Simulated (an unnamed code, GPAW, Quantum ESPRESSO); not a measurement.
# Angle-resolved view of monolayer VO2F, part 4 of 9

Aim: the bands that angle-resolved photoemission would see on monolayer VO2F, and the vacuum level.

unnamed code, Quantum ESPRESSO 7.5 and GPAW 26.7.0; DFT, PBEsol+U, plane-wave PAW, default files, scalar-relativistic (the session's first sound run).

So far, gap on the k-mesh (eV): step 3 (relaxing the atoms) 2.64.

### 4. Layer-resolved bands, DOS and potential (continued)

Regions along c: top from 10.4 to 13.9 Å, middle from 8.1 to 9.3 Å, bottom from 3.5 to 7.0 Å.

States with weight above 0.08 nearest the zero at X of the zone, within the window kept, -4.3 to 4.9 eV (levels that the program groups as degenerate share a row):

```csv
E (eV),"weight, total","weight, top","weight, middle","weight, bottom",spin
-1.52,1.00,0.00,0.56,0.02,down
-1.52,1.00,0.00,0.56,0.02,up
-1.40,1.00,0.01,0.25,0.12,down
-1.40,1.00,0.01,0.25,0.12,up
-1.35,1.00,0.02,0.43,0.01,down
-1.35,1.00,0.02,0.43,0.01,up
-1.01,1.00,0.00,0.18,0.11,down
-1.01,1.00,0.00,0.18,0.11,up
2.64,1.00,0.00,0.55,0.04,down
2.64,1.00,0.00,0.55,0.04,up
```

States with weight above 0.08 nearest the zero at Γ of the zone, within the window kept, -4.3 to 4.9 eV (levels that the program groups as degenerate share a row):

```csv
E (eV),"weight, total","weight, top","weight, middle","weight, bottom",spin
-2.35,1.00,0.03,0.10,0.00,down
-2.35,1.00,0.03,0.10,0.00,up
-2.34,1.00,0.00,0.40,0.04,down
-2.34,1.00,0.00,0.40,0.04,up
-1.64,1.00,0.02,0.48,0.02,down
-1.64,1.00,0.02,0.48,0.02,up
-1.20,1.00,0.00,0.65,0.01,down
-1.20,1.00,0.00,0.65,0.01,up
-0.98,1.00,0.01,0.30,0.06,down
-0.98,1.00,0.01,0.30,0.06,up
```

States with weight above 0.08 nearest the zero at Y of the zone, within the window kept, -4.3 to 4.9 eV (levels that the program groups as degenerate share a row):

```csv
E (eV),"weight, total","weight, top","weight, middle","weight, bottom",spin
-2.72,1.00,0.02,0.26,0.14,down
-2.72,1.00,0.02,0.26,0.14,up
-2.46,1.00,0.03,0.17,0.00,down
-2.46,1.00,0.03,0.17,0.00,up
-1.45,1.00,0.03,0.29,0.03,down
-1.45,1.00,0.03,0.29,0.03,up
-1.19,1.00,0.01,0.54,0.01,down
-1.19,1.00,0.01,0.54,0.01,up
-0.36,1.00,0.01,0.23,0.04,down
-0.36,1.00,0.01,0.23,0.04,up
```

States with weight above 0.08 nearest the zero at S of the zone, within the window kept, -4.3 to 4.9 eV (levels that the program groups as degenerate share a row):

```csv
E (eV),"weight, total","weight, top","weight, middle","weight, bottom",spin
-2.74,1.00,0.01,0.31,0.01,down
-2.74,1.00,0.01,0.31,0.01,up
-1.23,1.00,0.00,0.15,0.19,down
-1.23,1.00,0.00,0.15,0.19,up
-0.99,1.00,0.02,0.33,0.01,down
-0.99,1.00,0.02,0.33,0.01,up
-0.11,1.00,0.00,0.32,0.04,down
-0.11,1.00,0.00,0.32,0.04,up
2.94,1.00,0.01,0.54,0.04,down
2.94,1.00,0.01,0.54,0.04,up
```

The largest force component on a free atom is 0.033 eV/Å, a little over the usual target of 0.03 eV/Å. The starting moments died away, so the state found is non-magnetic.

### 5. With LDA

This step: DFT, LDA+U, plane-wave PAW, default files, scalar-relativistic (unnamed code).

The run is repeated with LDA on the same cell, to see how much the levels hang on the functional.

Contents of input.yaml:

```yaml
crystal:
  lattice:
    - [3.1284761709, 0.0, 0.0]
    - [0.0, 4.1319995265, 0.0]
    - [0.0, 0.0, 17.453189806]
  atoms:
    - { symbol: F, position: [0.5, 0.6342053725, 0.5688416885] }
    - { symbol: O, position: [0.5, 0.1557850219, 0.4725691866] }
    - { symbol: V, position: [0.5, 0.5406862824, 0.472814769], spin: 2.0 }
    - { symbol: O, position: [0.0, 0.6425427812, 0.4299652369] }
magnetization:
  spin_polarized: true
kpoints:
  mp_grid: { grid: [8, 6, 1] }
scf:
  occupations: { method: fermi_dirac, width: 0.02 }
  n_extra_bands: 8
hamiltonian:
  xc: lda
  pseudopotentials: { kind: paw }
  hubbard: [{ species: V, l: d, u_eff: 3.25 }]
output:
  forces: true
  write_potential: true
  volumetric_format: []
  eigenstates:
    kpoints:
      - [0.5, 0.0, 0.0]
      - [0.46428571, 0.0, 0.0]
      - [0.42857143, 0.0, 0.0]
      - [0.39285714, 0.0, 0.0]
      - [0.35714286, 0.0, 0.0]
      - [0.32142857, 0.0, 0.0]
      # [... 40 more points ...]
      - [0.5, 0.1, 0.0]
      - [0.5, 0.05, 0.0]
    e_range: [-8.0, 6.0]
    unfold:
      supercell_matrix: [[1, 0, 0], [0, 1, 0], [0, 0, 1]]
      layers:
        axis: 3
        edges: [0.20078, 0.401317, 0.465026, 0.533781, 0.597489, 0.798026]
efield:
  axis: 3
  dipole_correction: true
```

On the command line:

```bash
> dft run input.yaml --threads 4 --pin off --max-ram 12288MiB --backend cpu --events-out ev --progress --plain --runs-dir out
```

Numbers of over 12 decimals in the logs are rounded to 6 here.

What it wrote:

```text
[...]
Crystal: 4 atoms, lattice volume = 225.615 Å³
Basis set: ecut = 420 eV, 4409 PW (Γ)
Bands: 24, of which v1, the nominal top of the filled ones, is band 16 counted from 1 (15 counted from 0)
Symmetry: 2 space group operations
k-points: 20 of 48 (time reversal used)
[...]
Starting moments: Σ|m| = 2 μB on 1 of 4 sites
[...]
SCF iter   1: F=—  HF=-4766.950369 eV  |F-HF|=—  |Δ(HF+E_count)|=         —  Δρ=7.80e-2 (↑7.80e-2 ↓4.72e-2)  dr2=2.67e1  dr2_m=2.66e0  M=0.000 μB ∫|m|=0.594 μB  β_m=0.30  ethr=3.10e-3  p=-0.000 e·Å  D=-3.22e-7 V/Å  ΔV_dip=0.00 eV  dr2_dipole=2.80e-3  V_vac-E_F(+/−)=9.24/9.24 eV  ⟨swp⟩=6.3  Hψ=4704  notcnv=0
[...]
SCF iter  21: F=-4762.522348 eV  HF=-4762.522348 eV  |F-HF|=2.92e-10  |Δ(HF+E_count)|=  8.37e-11  Δρ=2.73e-7 (↑2.73e-7 ↓1.47e-7)  dr2=3.33e-10  dr2_m=2.84e-11  M=0.000 μB ∫|m|=0.000 μB  ethr=2.45e-12  p=-0.093 e·Å  D=-7.44e-2 V/Å  ΔV_dip=1.30 eV  dr2_dipole=9.93e-12  V_vac-E_F(+/−)=7.84/6.54 eV  ⟨swp⟩=4.9  Hψ=4184  notcnv=0
SCF 1 converged in 21 iterations: F = -4762.522348 eV  dr2 = 3.33e-10
[...]
SCF converged after 21 iterations
Magnetization: 0.0000 μB (16.0000 up, 16.0000 down)
Absolute magnetization: 0.0000 μB (∫|ρ↑−ρ↓|, with the PAW one-centre terms)
[...]
Per-site moments (μB) at R_I (Å): [(-5.703426322160631e-7, 0.709478), (-2.1713344335537395e-7, 0.656047), (-5.410091686802097e-7, 0.656047), (8.6530450723342e-7, 0.735971)]
Free energy (F): -4762.522348 eV
[...]
Internal energy: -4762.522348 eV  (E = F + TS)
E sigma→0 (E₀):  -4762.522348 eV
Fermi energy:    -4.550514 eV
Dipole field:    D = -0.074395 V/Å  (p = -0.092758 e·Å, saw-weighted, corrected)
Work function:   Φ+ = 7.8428 eV   Φ− = 6.5443 eV
[...]
--- Forces (eV/Å), atoms counted from 1 ---
  atom   1  F      0.00000000    -0.07530014    -0.46235084
  atom   2  O      0.00000000     0.26158969     0.00716143
  atom   3  V      0.00000000    -0.04930457     0.09796313
  atom   4  O      0.00000000    -0.13697923     0.35704960
  max |Σ_I F_I| component: 1.77e-4 eV/Å
--- Band table (eV; the first three rows and the last of 40) ---
  k-point 0 ↑: bands = [... 12 lower, -8.2055, -7.4922, -7.0547, -6.8300, -2.8520, -2.3422, -0.7089, -0.3941, ... 4 higher]
  k-point 1 ↑: bands = [... 12 lower, -8.2390, -7.3553, -7.0527, -6.6105, -2.7398, -2.2863, -0.6609, -0.1853, ... 4 higher]
  k-point 2 ↑: bands = [... 12 lower, -8.2939, -7.2937, -7.0491, -6.3134, -2.5122, -2.1722, -0.6210, -0.0958, ... 4 higher]
  k-point 19 ↓: bands = [... 12 lower, -8.5982, -7.0738, -6.8441, -5.9648, -2.9703, -2.8719, -1.7595, -1.3831, ... 4 higher]
Occupation matrices written to <dir>
```

Run time: 23 s. Hardware: 4 threads of Arm Neoverse V1, shared host; peak memory 0.71 GiB.

This step gave:

| Item | Value |
| --- | --- |
| free energy | -4762.5223 eV |
| Fermi energy | -4.551 eV |
| gap on the k-mesh | 2.579 eV |
| ionisation potential, upper face | 9.139 eV |
| upper vacuum level less the lowest empty level (Kohn–Sham affinity) | 6.561 eV |
| ionisation potential, lower face | 7.841 eV |

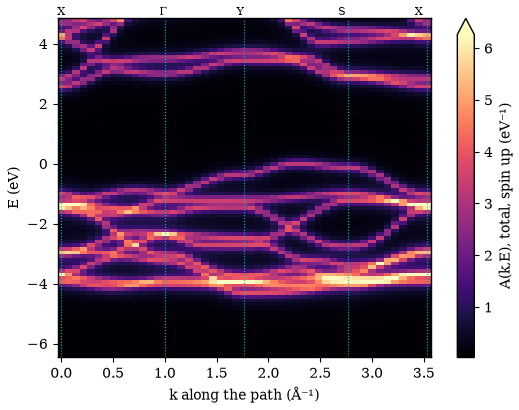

A(k,E), total, spin up over k along the path and E. Zero: valence-band maximum.

Peaks of A(k,E) at the labelled points: for each region the eleven nearest the zero at most, each over 6 % of that point's highest, and the highest may be left out; weight and spread sum the levels within three half widths or 0.3 eV, so near peaks share levels. Peaks of the spectral function, the first 40 of 131 rows:

```csv
point,weight on,E (eV),A (1/eV),weight near the peak,rms spread of levels (eV)
X,total,-3.94,8.343,6,0.119
X,total,-3.7,13.47,6,0.119
X,total,-2.94,10.88,4,0.046
X,total,-1.38,14.16,6,0.075
X,total,-1.02,7.637,2,0
X,total,2.58,7.143,4,0.142
X,total,2.86,7.181,4,0.142
X,total,4.24,12.16,4,0.027
X,total,4.72,6.931,2,0
X,top,-3.94,0.615,0.349,0.128
X,top,-3.7,0.632,0.349,0.128
X,top,-2.9,0.203,0.061,0.022
X,top,-1.36,0.149,0.053,0.051
X,top,2.86,0.05,0.023,0.138
X,top,4.22,0.13,0.041,0.014
X,top,4.72,0.049,0.014,0
X,middle,-3.94,1.616,1.104,0.121
X,middle,-3.7,2.476,1.104,0.121
X,middle,-2.98,3.989,1.374,0.04
X,middle,-1.5,5.05,2.472,0.081
X,middle,-1.38,5.178,2.472,0.081
X,middle,-1.02,1.599,0.345,0
X,middle,2.58,3.87,2.111,0.142
X,middle,2.86,3.683,2.111,0.142
X,middle,4.24,6.533,2.151,0.027
X,middle,4.72,3.865,1.119,0
X,bottom,-3.94,0.219,0.132,0.128
X,bottom,-3.7,0.259,0.132,0.128
X,bottom,-2.98,0.136,0.043,0.037
X,bottom,-1.4,0.858,0.284,0.044
X,bottom,-1.02,0.776,0.226,0
X,bottom,2.58,0.258,0.096,0.11
X,bottom,4.24,0.38,0.126,0.027
X,bottom,4.72,0.096,0.025,0
Γ,total,-4,8.753,4,0.075
Γ,total,-3.9,8.803,4,0.075
Γ,total,-3.24,7.897,4,0.114
Γ,total,-3.02,7.885,4,0.114
Γ,total,-2.36,13.2,4,0.002
Γ,total,-1.64,7.16,2,0
```

From the valence-band maximum. The planar mean, electrostatic potential by z:

```csv
z (Å),"planar mean, electrostatic potential (eV)"
0,8.48
2,7.84
4,7.84
6,7.76
8,-8.13
10,3.45
12,9.14
14,9.14
16,9.14
```

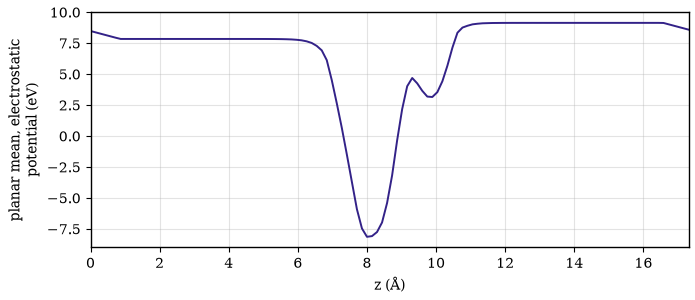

Planar mean, electrostatic potential, plotted against z.

Levels are drawn here with a half width of 0.1 eV, so heights of A(k,E) don't compare between steps with other widths.

Side by side:

```csv
quantity,this run,base run,difference
"ionisation potential, upper face (eV)",9.1393,8.8479,0.291
upper vacuum level less the lowest empty level (Kohn–Sham affinity) (eV),6.5606,6.2061,0.354
gap on the k-mesh (eV),2.5787,2.6418,-0.0631
```

The two runs differ clearly in the upper vacuum level less the lowest empty level (Kohn–Sham affinity): 6.56 eV against 6.21 eV.

[end of part 4 of 9]

[Logs are printed without paths, hosts, clocks, repeated set-up lines and the standing remarks that a program may print on its own settings, such as how far it seeks lower states.]

[Hosts, paths, dates, database ids (printed as entryN), source tags and the programs' standing remarks are cut or masked in the printed files.]

[Maps of the electrostatic potential energy from the unnamed code leave out the sawtooth potential of an applied field or a dipole correction, so their vacuum need not be flat; work functions include it.]
